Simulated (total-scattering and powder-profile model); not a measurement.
# Distances between atoms in SrMoO₃: the function G(r)

SrMoO₃ in the cubic space group Pm3̄m, with a = 4.081 Å (computed by DFT). Total scattering of X-rays by this structure would give the G(r) below, computed and cut at Q = 24 Å⁻¹.

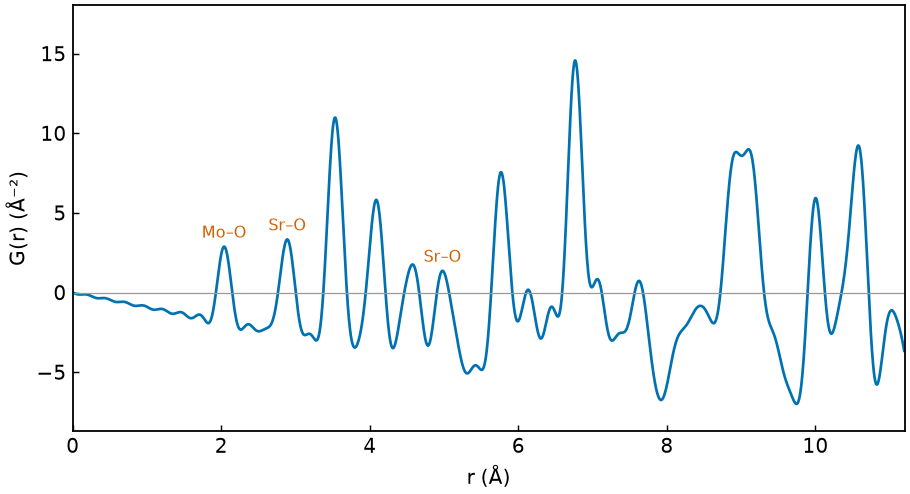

Mo–O pairs make the first peak, at 2.04 Å. In the structure Mo has six O neighbours at 2.04 Å. Next come O–O pairs at 2.89 Å and Sr–O pairs at 2.89 Å. Below the first distance there are no pairs, so G(r) falls along −4πρ₀r, here with ρ₀ = 0.074 atoms/Å³; the ripples on that line and between the peaks come from the cut at Q = 24 Å⁻¹. With X-rays a pair counts by the product of its electrons: Mo–Mo weighs 28 times as much as O–O.
